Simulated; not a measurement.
Single-point calculation, with input and output: Si₃₂CO (part 1 of 2)

System: Si₃₂CO (slab, 34 atoms in the cell).
Method: DFT PBE+D3(BJ), scalar-relativistic, plane waves, PAW, PAW set soft_1, no spin polarisation.

The structure derives from a Materials Project entry. Figures and captions count atoms from 1; the log counts them from 0 in places.

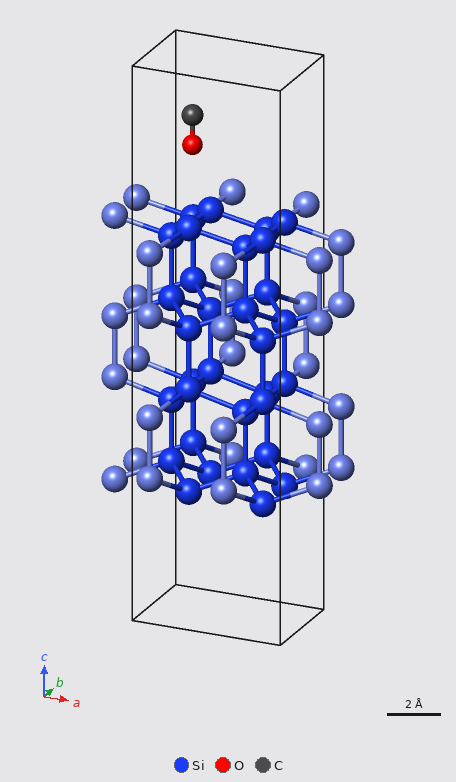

**Figure 1.** The input geometry (ball-and-stick view of the cell of the calculation, with the vacuum cut short, seen slightly off an axis; neighbours outside the cell are drawn fainter). An atom can appear more than once, as a periodic image. Near neighbours in the periodic cell (some may lie outside the picture): Si has 3 Si at 2.31 to 2.34 Å; Si has 4 Si at 2.31 to 2.41 Å; O has 1 C at 1.15 Å; C has 1 O at 1.15 Å.

Input
```yaml
crystal:
  lattice:
    - [7.6310340454, 0.0, 0.0]
    - [-3.8155170227, 6.6086693404, 0.0]
    - [0.0, 0.0, 29.3374811996]
  atoms:
    - { symbol: Si, position: [0.3333333333, 0.1666666667, 0.1363443567] }
    - { symbol: Si, position: [0.3333333333, 0.6666666667, 0.1363443567] }
    - { symbol: Si, position: [0.8333333333, 0.1666666667, 0.1363443567] }
    - { symbol: Si, position: [0.8333333333, 0.6666666667, 0.1363443567] }
    - { symbol: Si, position: [0.1666666667, 0.3333333333, 0.1634995676] }
    - { symbol: Si, position: [0.1666666667, 0.8333333333, 0.1634995676] }
    - { symbol: Si, position: [0.6666666667, 0.3333333333, 0.1634995676] }
    - { symbol: Si, position: [0.6666666667, 0.8333333333, 0.1634995676] }
    - { symbol: Si, position: [0.1666666667, 0.3333333333, 0.2439360027] }
    - { symbol: Si, position: [0.1666666667, 0.8333333333, 0.2439360027] }
    - { symbol: Si, position: [0.6666666667, 0.3333333333, 0.2439360027] }
    - { symbol: Si, position: [0.6666666667, 0.8333333333, 0.2439360027] }
    - { symbol: Si, position: [0.3333333333, 0.1666666667, 0.2710912136] }
    - { symbol: Si, position: [0.3333333333, 0.6666666667, 0.2710912136] }
    - { symbol: Si, position: [0.8333333333, 0.1666666667, 0.2710912136] }
    - { symbol: Si, position: [0.8333333333, 0.6666666667, 0.2710912136] }
    - { symbol: Si, position: [0.3333333333, 0.1666666667, 0.3513875958] }
    - { symbol: Si, position: [0.3333333333, 0.6666666667, 0.3513875958] }
    - { symbol: Si, position: [0.8333333333, 0.1666666667, 0.3513875958] }
    - { symbol: Si, position: [0.8333333333, 0.6666666667, 0.3513875958] }
    - { symbol: Si, position: [0.1666666667, 0.3333333333, 0.378141259] }
    - { symbol: Si, position: [0.1666666667, 0.8333333333, 0.378141259] }
    - { symbol: Si, position: [0.6666666667, 0.3333333333, 0.378141259] }
    - { symbol: Si, position: [0.6666666667, 0.8333333333, 0.378141259] }
    - { symbol: Si, position: [0.1666666667, 0.3333333333, 0.4602016109] }
    - { symbol: Si, position: [0.1666666667, 0.8333333333, 0.4602016109] }
    - { symbol: Si, position: [0.6666666667, 0.3333333333, 0.4602016109] }
    - { symbol: Si, position: [0.6666666667, 0.8333333333, 0.4602016109] }
    - { symbol: Si, position: [0.3333333333, 0.1666666667, 0.4835957492] }
    - { symbol: Si, position: [0.3333333333, 0.6666666667, 0.4835957492] }
    - { symbol: Si, position: [0.8333333333, 0.1666666667, 0.4835957492] }
    - { symbol: Si, position: [0.8333333333, 0.6666666667, 0.4835957492] }
    - { symbol: O, position: [0.3333333333, 0.25, 0.5892626256] }
    - { symbol: C, position: [0.3333333333, 0.25, 0.6284616281] }
basis:
  ecutwfc: 420
kpoints:
  mp_grid: { grid: [6, 6, 1] }
hamiltonian:
  xc: pbe
  pseudopotentials: { kind: paw, paw: { folder: soft_1 } }
  dispersion: d3bj
scf:
  occupations: { method: gaussian, width: 0.05 }
output:
  forces: true
  eigenvalues: true
  write_density: true
  write_potential: true
  elf: true
  volumetric_format: npy
efield:
  axis: 3
  dipole_correction: true
  ramp_width: 0.04
```

Machine: 2 threads of Arm Neoverse V2, 24 GiB of memory available, shared host.

Launched with:
```bash
dft run input.yaml --threads 2 --pin off --max-ram 6144MiB --backend cpu --events-out ev --progress --plain --runs-dir out
```

Log
```
Engine: dft, aarch64-unknown-linux-gnu
Pseudopotentials: kind: paw
Pseudopotential: Si, paw, valence charge 4, recommended cutoff 420 eV (normal), [file]
Pseudopotential: O, paw, valence charge 6, recommended cutoff 420 eV (normal), [file]
Pseudopotential: C, paw, valence charge 4, recommended cutoff 420 eV (normal), [file]
Functional definition: PBE
  parameter kappa = 0.804
  parameter beta = 0.06672455060314922
  exchange = pbe_x(kappa = kappa, mu = beta*pi^2/3)
  correlation = pbe_c(beta = beta)
Crystal: 34 atoms, lattice volume = 1479.518 Å³
Basis set: ecut = 420 eV, 28941 PW (Γ), exchange–correlation on 108×108×400 points (8 copies of the dense FFT grid, shifted against one another)
Bands: 103, of which v1, the nominal top of the filled ones, is band 69 counted from 1 (68 counted from 0)
Symmetry: 1 space group operations
Space group: P1 (ITA 1), of the structure as read, at distance tolerance 1.1e-4 Å
k-points: 20 of 36 (time reversal used)
Non-local potential: Si, projectors of the file, l = 0: 2, l = 1: 2, l = 2: 1
Non-local potential: O, projectors of the file, l = 0: 2, l = 1: 2, l = 2: 1
Non-local potential: C, projectors of the file, l = 0: 2, l = 1: 2, l = 2: 1
PAW form: soft (Blöchl's): semilocal exchange-correlation on the pseudo side does not see the compensation charge
PAW one-centre angular grid: Si, 110 points (default); XC on 64 Gauss nodes
PAW one-centre angular grid: O, 110 points (default); XC on 64 Gauss nodes
PAW one-centre angular grid: C, 110 points (default); XC on 64 Gauss nodes
Initial wavefunctions: pseudopotential atomic-orbital guess
Functional: x = pbe(κ = 0.804, μ = 0.2195149727645171), c = pbe(β = 0.06672455060314922)
SCF iter   1: F=—  HF=-21165.342695 eV  |F-HF|=—  |Δ(HF+E_count)|=         —  Δρ=3.33e-2  dr2=2.24e1  ethr=3.10e-3  p=-0.000 e·Å  D=-1.38e-8 V/Å  ΔV_dip=0.00 eV  dr2_dipole=2.66e0  V_vac-E_F(+/−)=6.34/6.34 eV  ⟨swp⟩=8.1  Hψ=11824  notcnv=0  defer=137
efield: sawtooth ramp at fractional position 0.8624 (placed from the atoms, in the widest stretch of the axis that holds none; the zero of the levels goes with the place), width 0.0400; the density the first Hamiltonian is built on has a dipole p = -0.000 e·Å; the dipole correction subtracts the counter field D = -1.38e-8 V/Å, which shifts the + side's vacuum level by +0.00 eV against the − side's; the planar-averaged density in the ramp window peaks in size at 2.1e-7 e/Å³
preconditioner: auto → LDOS  [metal: Δε(μ)=0.024 eV  Ē_g=7.811 eV  σ=0.050 eV  W_gap=0.26  n_scr=148 (ndim 8)  ℏωp=11.3 eV  f_vac=0.469  D(μ)=20.01/eV (n_scr^D=80)  β→1.0]
SCF iter   2: F=—  HF=-21162.536284 eV  |F-HF|=—  |Δ(HF+E_count)|=    2.81e0  Δρ=2.43e-2  dr2=1.13e1  ethr=3.10e-3  p=0.304 e·Å  D=3.72e-2 V/Å  ΔV_dip=-1.09 eV  dr2_dipole=1.27e0  V_vac-E_F(+/−)=4.43/5.52 eV  ⟨swp⟩=3.0  Hψ=5435  notcnv=0  defer=510
SCF iter   3: F=—  HF=-21163.257439 eV  |F-HF|=—  |Δ(HF+E_count)|=   7.21e-1  Δρ=2.54e-2  dr2=1.03e1  ethr=3.10e-3  p=-0.264 e·Å  D=-3.23e-2 V/Å  ΔV_dip=0.95 eV  dr2_dipole=1.54e-1  V_vac-E_F(+/−)=6.39/5.45 eV  ⟨swp⟩=3.1  Hψ=5121  notcnv=0  defer=504
SCF iter   4: F=—  HF=-21161.257797 eV  |F-HF|=—  |Δ(HF+E_count)|=    2.00e0  Δρ=9.33e-3  dr2=2.02e0  ethr=3.10e-3  p=-0.091 e·Å  D=-1.11e-2 V/Å  ΔV_dip=0.33 eV  dr2_dipole=3.32e-2  V_vac-E_F(+/−)=5.65/5.32 eV  ⟨swp⟩=2.0  Hψ=3300  notcnv=0  defer=504
SCF iter   5: F=—  HF=-21160.915503 eV  |F-HF|=—  |Δ(HF+E_count)|=   3.42e-1  Δρ=1.77e-3  dr2=2.53e-1  ethr=1.47e-3  p=0.055 e·Å  D=6.69e-3 V/Å  ΔV_dip=-0.20 eV  dr2_dipole=8.06e-3  V_vac-E_F(+/−)=4.86/5.06 eV  ⟨swp⟩=2.0  Hψ=2740  notcnv=0  defer=504
SCF iter   6: F=—  HF=-21160.893665 eV  |F-HF|=—  |Δ(HF+E_count)|=   2.18e-2  Δρ=6.65e-4  dr2=2.56e-2  ethr=1.83e-4  p=0.062 e·Å  D=7.60e-3 V/Å  ΔV_dip=-0.22 eV  dr2_dipole=2.94e-3  V_vac-E_F(+/−)=4.65/4.88 eV  ⟨swp⟩=2.6  Hψ=3865  notcnv=0  defer=528
SCF iter   7: F=—  HF=-21160.891560 eV  |F-HF|=—  |Δ(HF+E_count)|=   2.11e-3  Δρ=2.87e-4  dr2=4.63e-3  ethr=1.85e-5  p=0.039 e·Å  D=4.74e-3 V/Å  ΔV_dip=-0.14 eV  dr2_dipole=9.22e-4  V_vac-E_F(+/−)=4.69/4.83 eV  ⟨swp⟩=2.1  Hψ=2977  notcnv=0  defer=527
SCF iter   8: F=—  HF=-21160.891203 eV  |F-HF|=—  |Δ(HF+E_count)|=   3.57e-4  Δρ=9.71e-5  dr2=6.63e-4  ethr=3.36e-6  p=0.039 e·Å  D=4.77e-3 V/Å  ΔV_dip=-0.14 eV  dr2_dipole=9.00e-5  V_vac-E_F(+/−)=4.68/4.82 eV  ⟨swp⟩=2.0  Hψ=2202  notcnv=0  defer=527
SCF iter   9: F=—  HF=-21160.891203 eV  |F-HF|=—  |Δ(HF+E_count)|=   6.19e-8  Δρ=5.03e-5  dr2=8.90e-5  ethr=4.81e-7  p=0.039 e·Å  D=4.77e-3 V/Å  ΔV_dip=-0.14 eV  dr2_dipole=3.36e-6  V_vac-E_F(+/−)=4.67/4.81 eV  ⟨swp⟩=2.0  Hψ=2776  notcnv=0  defer=527
SCF iter  10: F=—  HF=-21160.890720 eV  |F-HF|=—  |Δ(HF+E_count)|=   4.83e-4  Δρ=1.82e-5  dr2=1.77e-5  ethr=6.45e-8  p=0.038 e·Å  D=4.62e-3 V/Å  ΔV_dip=-0.14 eV  dr2_dipole=2.98e-7  V_vac-E_F(+/−)=4.68/4.81 eV  ⟨swp⟩=2.0  Hψ=3360  notcnv=0  defer=527
SCF iter  11: F=—  HF=-21160.890719 eV  |F-HF|=—  |Δ(HF+E_count)|=   9.79e-7  Δρ=7.51e-6  dr2=2.81e-6  ethr=1.28e-8  p=0.037 e·Å  D=4.57e-3 V/Å  ΔV_dip=-0.13 eV  dr2_dipole=9.89e-8  V_vac-E_F(+/−)=4.68/4.82 eV  ⟨swp⟩=2.0  Hψ=2773  notcnv=0  defer=527
SCF iter  12: F=—  HF=-21160.890719 eV  |F-HF|=—  |Δ(HF+E_count)|=   7.71e-8  Δρ=2.90e-6  dr2=3.71e-7  ethr=2.04e-9  p=0.037 e·Å  D=4.56e-3 V/Å  ΔV_dip=-0.13 eV  dr2_dipole=1.36e-8  V_vac-E_F(+/−)=4.68/4.82 eV  ⟨swp⟩=2.0  Hψ=2830  notcnv=0  defer=527
SCF iter  13: F=-21160.890720 eV  HF=-21160.890720 eV  |F-HF|=2.85e-9  |Δ(HF+E_count)|=   5.59e-8  Δρ=1.06e-6  dr2=3.38e-8  ethr=7.25e-11  p=0.037 e·Å  D=4.56e-3 V/Å  ΔV_dip=-0.13 eV  dr2_dipole=1.20e-10  V_vac-E_F(+/−)=4.68/4.82 eV  ⟨swp⟩=30.9  Hψ=24719  notcnv=0
SCF 1 converged in 13 iterations: F = -21160.890720 eV  dr2 = 3.38e-8
  greatest PAW one-centre occupation: 0.892 electrons in one spin orbital (limit 2), on the O atom at site 32 (counted from 0), in its partial waves of l = 0
```

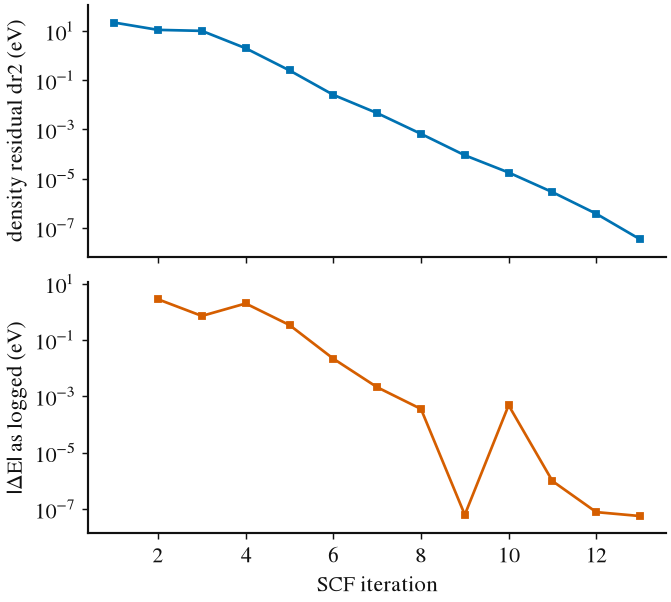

**Figure 2.** Convergence of the self-consistent field: density residual dr2 and size of the energy change against the SCF iteration. The residual falls at every step.

```
WARN: The output density's exchange-correlation potential varies sharply where the density is thin. Do not read a vacuum level from v_tot or v_xc, or from such a field of the output density. On a cell that repeats whose density bears no net charge and no dipole along the vacuum's axis use v_es (v_loc + v_h of the components); under efield.dipole_correction with no amplitude use v_es + v_field, which holds any external_charges[].barrier, or the levels of the report's work_function block, which leave it out; under a non-zero efield.amplitude the vacuum is tilted and has no level; on a cell that repeats and bears such a dipole with no correction it is tilted too, and efield.dipole_correction with no amplitude gives each side of its ramp a level where efield: is served; in a cell that repeats whose density bears a net charge (total_charge, or a fill off its count) it is curved and has none; of a slab under crystal.periodic whose density bears no net charge use v_es, which has a level on each side, short of where the two are joined; of another it falls or rises all the way out and has none; of a slab beside external_charges read slab_vacuum_level instead, which it has where they leave it neutral. The grid or the basis barely resolves most such structure, and the values can differ between equally converged runs; as a rule a tighter scf.convergence.dr2_threshold does not remove it. Where the density itself ripples (under the LDA too) a higher basis.ecutwfc lessens it. The files hold the spikes' plane waves up to the density's cutoff. Files: v_tot_of_output_density and the like, and their columns of v_z.tsv (output.write_potential); v_xc_of_output_density and the like, and their columns of v_comp_z.tsv (output.write_potential_components). Measured: with its Gaussian average of σ = 0.25 Å subtracted twice, the exchange-correlation potential is over 0.1 eV at 1839 of the grid points where the equally averaged density (valence and model cores) is under 1e-3 e/Å³, and 0.630 eV at the most among them, at an averaged density of 8.9e-4 e/Å³. The input density's (outcome.potential() and, of a run that writes arrays, v_tot and v_xc) is over 0.1 eV, so measured, at 1839 points of its own thin density, 0.630 eV at the most. See output.write_potential in the manual, Limitations
SCF converged after 13 iterations
Free energy (F): -21160.890720 eV
Harris-Foulkes:  -21160.890720 eV  (|F-HF|=2.85e-9)
Internal energy: -21160.857856 eV  (E = F + TS)
E sigma→0 (E₀):  -21160.874288 eV
Entropy (-TS):   -0.032864 eV (-0.967 meV/atom)
Fermi energy:    0.143025 eV
Dipole field:    D = 0.004565 V/Å  (p = 0.037328 e·Å, saw-weighted, corrected)
Work function:   Φ+ = 4.6827 eV   Φ− = 4.8166 eV
Levels:          The Fermi level and band energies are counted from a zero that moves with the ramp; work functions are not
--- Per-component energies (eV) ---
  E_band       = -710.971169
  E_kinetic    = 1532.455019
  E_local      = -47068.512252  (includes V_loc(G=0)·N_el)
  E_nonlocal   = 810.994711
  E_hartree    = 22884.798732
  E_xc         = -1911.874785
  E_vxc        = -1658.063709  (∫ρ·V_xc dr)
  E_paw        = -16629.402728  (= ΣΔE_a)
  E_vpaw       = -98.363780  (= ΣTr[D̂ρ^β])
  E_aug_tail   = 0.002023  (compensation charges beyond the density's cutoff)
  E_efield     = 0.000085  (sawtooth field / dipole correction)
  E_vefield    = 0.925815  (∫n·V_field dr)
  E_ewald      = 19229.883602
  E_disp       = -9.202265  (pairwise vdW)
  E_smearing   = -0.032864  (= −TS)
  E_closure    = 0.000000  (closes the sum)
  Σ components = -21160.890720   (vs F -21160.890720, Δ=0.00e0)
```

Time and hardware: the PBE+D3(BJ) single point behind this (34 atoms in its input) took 5.4 min of wall time on 2 threads of Arm Neoverse V2. The machine was shared, and the program was a development build.
